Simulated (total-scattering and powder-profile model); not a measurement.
# A simulated diffractometer scan of Eu₂In

Eu₂In, orthorhombic, space group Pnma (No. 62), a = 7.445 Å, b = 5.573 Å and c = 10.306 Å. The scan is simulated, not measured: kinematic lines for Cu Kα₁ radiation, an instrument's peak width, crystallites of 100 nm and a microstrain of 0.02 %, a background and counting noise; each point is the mean of four steps.

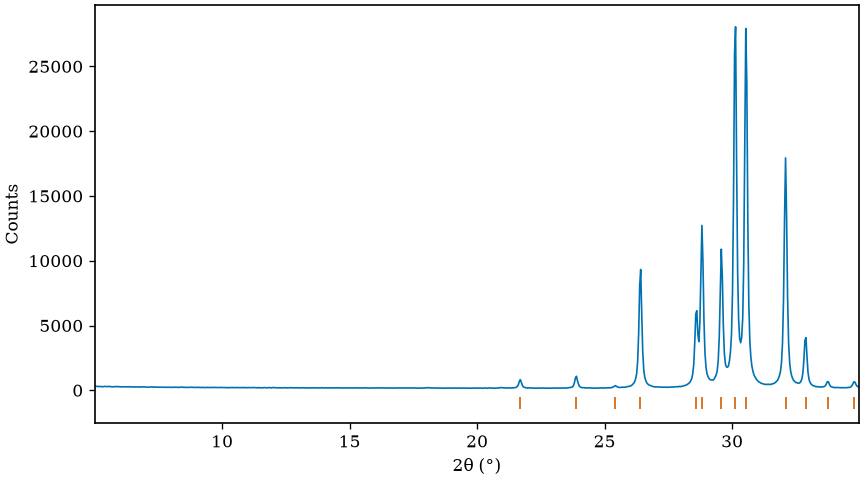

The ticks mark the lines that reach 0.4 % of the strongest; all nine that reach 3 % of the strongest form maxima of their own. The highest peak, at 30.12°, is (211) with d = 2.965 Å.
